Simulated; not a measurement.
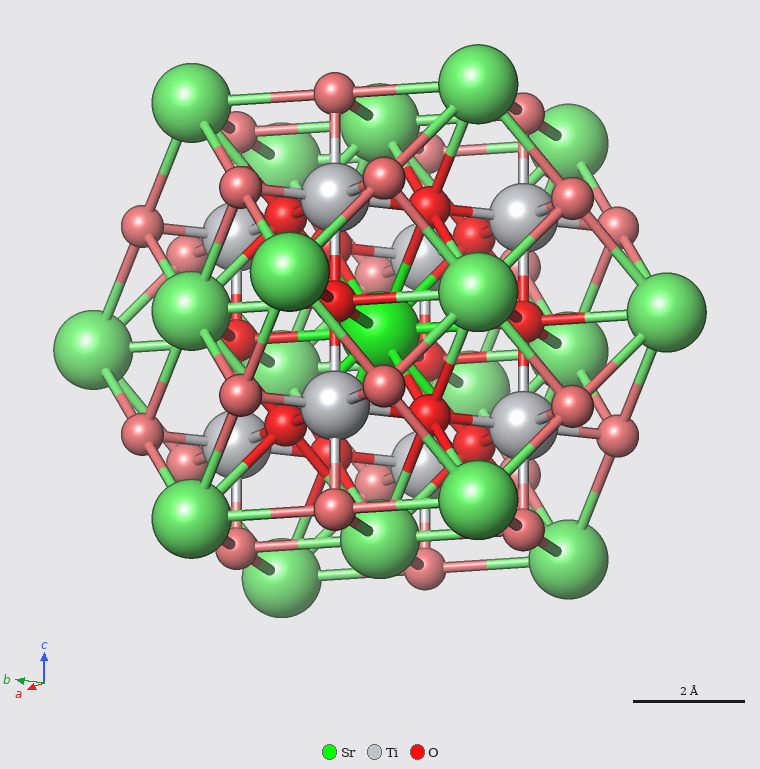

*The input geometry (ball-and-stick view of the cell of the calculation, seen at an oblique angle; neighbours outside the cell are drawn fainter).*

## Run report: SrTiO3, single-point calculation

- system: SrTiO3 (Pm-3m, 5 atoms in the cell)
- method: DFT, LDA, all-electron LAPW, scalar-relativistic; levels and slopes about the band extrema at the converged density, no spin polarisation

The structure derives from an entry of the Crystallography Open Database.

The input
```yaml
crystal:
  lattice:
    - [3.85420434972, 0.0, 0.0]
    - [0.0, 3.85420434972, 0.0]
    - [0.0, 0.0, 3.85420434972]
  atoms:
    - { symbol: Sr, position: [0.5, 0.5, 0.5] }
    - { symbol: Ti, position: [0.0, 0.0, 0.0] }
    - { symbol: O, position: [0.5, 0.0, 0.0] }
    - { symbol: O, position: [0.0, 0.5, 0.0] }
    - { symbol: O, position: [0.0, 0.0, 0.5] }
kpoints:
  mp_grid: { grid: [6, 6, 6] }
scf:
  occupations: { method: fixed }
hamiltonian:
  xc: lda
  pseudopotentials: { kind: all_electron, lapw: { basis_error: 0.001 } }
output:
  eigenstates:
    kpoints:
      - [0.0, 0.0, 0.0]
      - [0.003067078, 0.0, 0.0]
      - [0.006134157, 0.0, 0.0]
      - [0.012268313, 0.0, 0.0]
      - [0.0, 0.003067078, 0.0]
      - [0.0, 0.006134157, 0.0]
      - [0.0, 0.012268313, 0.0]
      - [0.0, 0.0, 0.003067078]
      - [0.0, 0.0, 0.006134157]
      - [0.0, 0.0, 0.012268313]
      - [0.002168752, 0.002168752, 0.0]
      - [0.004337504, 0.004337504, 0.0]
      - [0.008675008, 0.008675008, 0.0]
      - [0.001770779, 0.001770779, 0.001770779]
      - [0.003541557, 0.003541557, 0.003541557]
      - [0.007083114, 0.007083114, 0.007083114]
      - [0.00125213, 0.00125213, -0.002504259]
      - [0.002504259, 0.002504259, -0.005008518]
      - [0.005008518, 0.005008518, -0.010017036]
      - [-0.5, -0.5, -0.5]
      - [-0.496932922, -0.5, -0.5]
      - [-0.493865843, -0.5, -0.5]
      - [-0.487731687, -0.5, -0.5]
      - [-0.5, -0.496932922, -0.5]
      - [-0.5, -0.493865843, -0.5]
      - [-0.5, -0.487731687, -0.5]
      - [-0.5, -0.5, -0.496932922]
      - [-0.5, -0.5, -0.493865843]
      - [-0.5, -0.5, -0.487731687]
      - [-0.497831248, -0.497831248, -0.5]
      - [-0.495662496, -0.495662496, -0.5]
      - [-0.491324992, -0.491324992, -0.5]
      - [-0.498229221, -0.498229221, -0.498229221]
      - [-0.496458443, -0.496458443, -0.496458443]
      - [-0.492916886, -0.492916886, -0.492916886]
      - [-0.49874787, -0.49874787, -0.502504259]
      - [-0.497495741, -0.497495741, -0.505008518]
      - [-0.494991482, -0.494991482, -0.510017036]
      - [0.0, 0.0, 0.0]
      - [0.003067078, 0.0, 0.0]
      - [0.006134157, 0.0, 0.0]
      - [0.012268313, 0.0, 0.0]
      - [0.0, 0.003067078, 0.0]
      - [0.0, 0.006134157, 0.0]
      - [0.0, 0.012268313, 0.0]
      - [0.0, 0.0, 0.003067078]
      - [0.0, 0.0, 0.006134157]
      - [0.0, 0.0, 0.012268313]
      - [0.002168752, 0.002168752, 0.0]
      - [0.004337504, 0.004337504, 0.0]
      - [0.008675008, 0.008675008, 0.0]
      - [0.001770779, 0.001770779, 0.001770779]
      - [0.003541557, 0.003541557, 0.003541557]
      - [0.007083114, 0.007083114, 0.007083114]
      - [0.00125213, 0.00125213, -0.002504259]
      - [0.002504259, 0.002504259, -0.005008518]
      - [0.005008518, 0.005008518, -0.010017036]
    de_dk: true
    e_range: [-3, 4.845754715602]
checkpoint:
  read: ck
  post_process_only: true
```

Launch command:
```bash
dft run input.yaml --threads 1 --pin off --max-ram 3072MiB --backend cpu --events-out ev --progress --plain --runs-dir out
```

Output
```
LAPW: plane waves up to 10.469 Å⁻¹, error target 1.0e-3 eV per atom; small_component_spin mean_spin; O in spheres of 0.898 Å, 8 of its electrons in bands, Dirac shells []; Ti in spheres of 1.029 Å, 20 of its electrons in bands, Dirac shells []; Sr in spheres of 1.031 Å, 28 of its electrons in bands, Dirac shells [] (how accurate: hamiltonian.pseudopotentials.lapw.basis_error, Limitations)
Engine: dft, x86_64-unknown-linux-gnu
Pseudopotentials: kind: all_electron
Pseudopotential: Sr, LAPW, valence charge 28, lapw/all_electron/scalar/gaussian/Sr, Koelling and Harmon's equation, gaussian nucleus
Pseudopotential: Ti, LAPW, valence charge 20, lapw/all_electron/scalar/gaussian/Ti, Koelling and Harmon's equation, gaussian nucleus
Pseudopotential: O, LAPW, valence charge 8, lapw/all_electron/scalar/gaussian/O, Koelling and Harmon's equation, gaussian nucleus
Functional definition: SPW92
  exchange = slater_x
  correlation = pw_c
Crystal: 5 atoms, lattice volume = 57.254 Å³
Basis set: ecut = 417.6042982419174 eV, 1141 PW (Γ), exchange–correlation at level 2
Bands: 44, of which v1, the nominal top of the filled ones, is band 36 counted from 1 (35 counted from 0)
Symmetry: 48 space group operations
Space group: Pm-3m (ITA 221), of the structure as read, at distance tolerance 3.9e-5 Å
k-points: 20 of 216
Non-local potential: Sr, projectors of the file, none
Non-local potential: Ti, projectors of the file, none
Non-local potential: O, projectors of the file, none
Initial density: read from a saved state, or passed on in memory by an earlier SCF of this step, an earlier step, the calling program or the single point that the run made first
Stability of the state it starts from, as read at its close in the unpolarized treatment: not read negative (Ritz values of 1 − χ₀K, real part plus size of imaginary part, from 1.0 to 1.0, by its mixing steps under the symmetry group of the SCF that read it)
Initial wavefunctions: plane waves of lowest kinetic energy (no species holds an atomic orbital)
Functional: x = slater, c = lda
NSCF: frozen V_eff on 20 k-points
the basis was enlarged: its passes take 135.3 KiB over the memory plan, 1 of 1 planned eigensolver slots
SCF 1: post-processed at a frozen density
NSCF: frozen V_eff on 57 k-points
post-processed at a frozen density (a non-self-consistent diagonalisation pass)
Frozen density: held to its close (this run's Kohn–Sham map moves it by 0.938 times the closing residual that it is held to, a close tighter than 2.5e-8 e/Å³ being held as that figure; up to 4 times is held)
Free energy (F): -115721.179042 eV
Harris-Foulkes:  -115721.179042 eV  (|F-HF|=1.46e-11)
Internal energy: -115721.179042 eV  (E = F + TS)
E sigma→0 (E₀):  -115721.179042 eV
Fermi energy:    11.196989 eV
--- Per-component energies (eV) ---
  E_band       = -9800.253024
  E_kinetic    = 118446.636960
  E_xc         = -4524.358373
  E_electrostatic = -229643.457629  (all electrons and nuclei)
  E_smearing   = -0.000000  (= −TS)
  E_closure    = 0.000000  (closes the sum)
  E_atoms      = -115677.892238  (free atoms, spherical and without spin; not in F)
  Σ components = -115721.179042   (vs F -115721.179042, Δ=0.00e0)
--- Band table (eV; the first three rows and the last of 20) ---
  k-point 0: bands = ["-517.9322", "-488.8512", "-488.8512", "-488.8512", "-426.3312", "-426.3312", "-426.3312", "-312.6731", "-235.7093", "-235.7093", "-235.7093", "-108.2768", "-108.2768", "-108.2757", "-108.2757", "-108.2757", "-44.4193", "-21.1971", "-21.0393", "-21.0393", "-21.0393", "-6.0823", "-5.0300", "-5.0300", "-3.2463", "-3.2463", "-3.2463", "8.3383", "8.3383", "8.3383", "9.9376", "9.9376", "9.9376", "10.8744", "10.8744", "10.8744", "13.0427", "13.0427", "13.0427", "15.8406", "15.8406", "16.5104", "16.5104", "17.5414"]
  k-point 1: bands = ["-517.9322", "-488.8512", "-488.8512", "-488.8512", "-426.3312", "-426.3312", "-426.3312", "-312.6731", "-235.7093", "-235.7093", "-235.7093", "-108.2767", "-108.2767", "-108.2757", "-108.2757", "-108.2757", "-44.4188", "-21.2210", "-21.0383", "-21.0383", "-21.0298", "-6.1131", "-5.0179", "-5.0157", "-3.2318", "-3.2318", "-3.0370", "7.9612", "8.3068", "8.3068", "9.5714", "9.5714", "9.6801", "10.0750", "10.7151", "10.7151", "13.0891", "13.6772", "13.6772", "15.8633", "16.5937", "17.0047", "17.0059", "18.2058"]
  k-point 2: bands = ["-517.9322", "-488.8512", "-488.8512", "-488.8512", "-426.3312", "-426.3312", "-426.3312", "-312.6731", "-235.7093", "-235.7093", "-235.7093", "-108.2767", "-108.2767", "-108.2757", "-108.2757", "-108.2757", "-44.4178", "-21.2667", "-21.0364", "-21.0364", "-21.0123", "-6.2741", "-4.9935", "-4.7855", "-3.2025", "-3.2025", "-2.6961", "7.1567", "8.2555", "8.2555", "8.9725", "8.9725", "8.9946", "9.2360", "10.5404", "10.5404", "13.1856", "14.7023", "14.7023", "15.8794", "17.7041", "18.0204", "18.0960", "19.4153"]
  k-point 19: bands = ["-517.9322", "-488.8512", "-488.8512", "-488.8512", "-426.3312", "-426.3312", "-426.3312", "-312.6731", "-235.7093", "-235.7093", "-235.7093", "-108.2767", "-108.2767", "-108.2757", "-108.2757", "-108.2757", "-44.4133", "-21.1197", "-21.1197", "-21.1197", "-21.1189", "-4.5730", "-4.5730", "-4.5730", "-3.5788", "-3.5788", "-3.5788", "6.4445", "6.8642", "6.8642", "7.3188", "7.3188", "7.3188", "11.1970", "11.1970", "11.1970", "15.9096", "15.9096", "15.9096", "18.2425", "18.2425", "18.2425", "20.0885", "20.0885"]
```

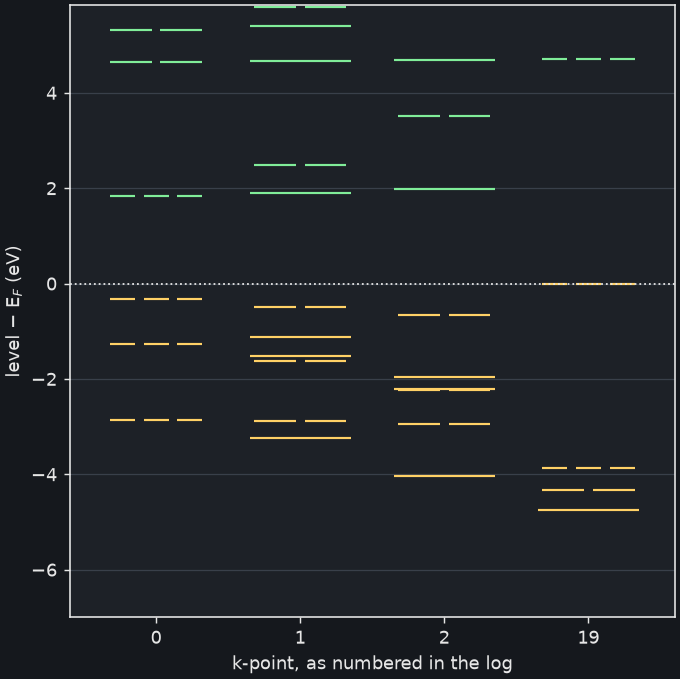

*Kohn–Sham levels near the Fermi level (dotted) at the few k-points that the log prints; levels within 0.02 eV of each other stand side by side.*

Among these points the highest filled and lowest empty levels are 1.85 eV apart, which is the gap on the mesh.

Results in brief

| quantity | value |
| --- | --- |
| outcome | converged |
| space group (tolerance 0.01 Å) | Pm-3m (221) |
| electrons in bands (core shells apart) | 72 |
| free energy | −115721.1790 eV |
| Fermi energy | 11.197 eV |
| gap on the k-point mesh | 1.85 eV |
| hardware | 1 thread of Intel Xeon @ 2.90GHz (Ice Lake), 64 GiB of memory available, shared host |
| wall time | 34 s |
| peak memory | 0.49 GiB |
